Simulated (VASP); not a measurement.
Al13Fe14: spin moment in the PAW sphere.

Method: PBEsol, spin-polarised from a ferromagnetic start; plane waves and PAW (Fe, Al) (VASP 6.6.1). Run with defect Fe on the Al site, 3×3×3 k-mesh, PAW datasets (Fe, Al), PAW release PBE 64, ENCUT 300 eV, ISMEAR 1, SIGMA 0.2 eV. The run is spin-polarised, with a total moment of 17.46 μB a cell.

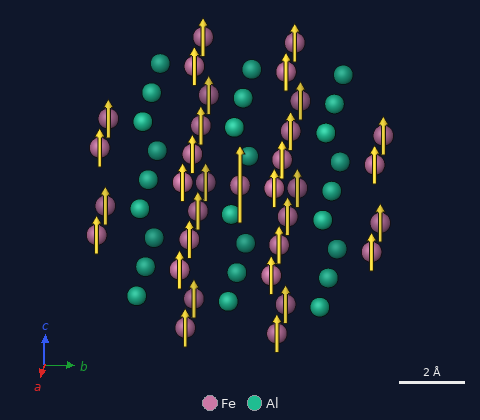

Spin moment in the PAW sphere as arrows, the longest 1.97 μB. Up and down stand for the sign. Atoms within 5 Å of the centre. Arrows give size and sign along the axis of quantisation, drawn up and down the page. Each arrow also spans its atom, so small moments look longer than they are.

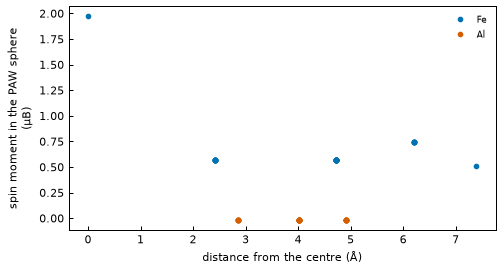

Spin moment in the PAW sphere against distance from the centre.

What does this show?

The site moments add up to 17.82 μB, near the cell's 17.46 μB; the space between the atoms is polarised against them. Symmetry leaves 8 kinds of site among the 54 atoms, and equivalent atoms carry values of equal size. Of the spin moment in the PAW sphere by atom, the largest in size is 1.97 μB, on Fe28.

Wall times in the study that this comes from, which may hold more runs than are used here (VASP), all on 8 MPI ranks of Intel Xeon 6975P-C (Granite Rapids), shared host:

| run | level | formula | atoms | k-mesh | cutoff | wall time |
| --- | --- | --- | --- | --- | --- | --- |
| cell relaxation | PBEsol, spin-polarised | AlFe | 2 | 11×11×11 | 350 eV | 9.8 s |
| cell relaxation | PBEsol, spin-polarised | AlFe | 2 | 12×12×12 | 350 eV | 5 s |
| SCF | PBEsol, spin-polarised | AlFe | 54 | 3×3×3 | 300 eV | 56 s |
| cell relaxation | PBEsol | Al | 1 | 11×11×11 | 300 eV | 1.4 s |
| cell relaxation | PBEsol, spin-polarised | Fe | 1 | 13×13×13 | 300 eV | 7 s |
| relaxation of atoms | PBEsol, spin-polarised | Al27Fe26 | 53 | 3×3×3 | 300 eV | 4.2 min |
| relaxation of atoms | PBEsol, spin-polarised | Al26Fe27 | 53 | 3×3×3 | 300 eV | 5.5 min |
| relaxation of atoms | PBEsol, spin-polarised | Al13Fe14 | 54 | 3×3×3 | 300 eV | 3 min |
| relaxation of atoms | PBEsol, spin-polarised | Al14Fe13 | 54 | 3×3×3 | 300 eV | 3.7 min |
| relaxation of atoms | PBEsol, spin-polarised | Al27Fe28 | 55 | 3×3×3 | 300 eV | 34 min |

[Hosts, paths, dates, database ids (printed as entryN), source tags and the programs' standing remarks are cut or masked in the printed files.]

[Runs that stopped without an error message from VASP are left out.]

[In band tables of VASP the shares of atoms and orbitals are scaled to a sum of 1 inside the atoms' spheres.]
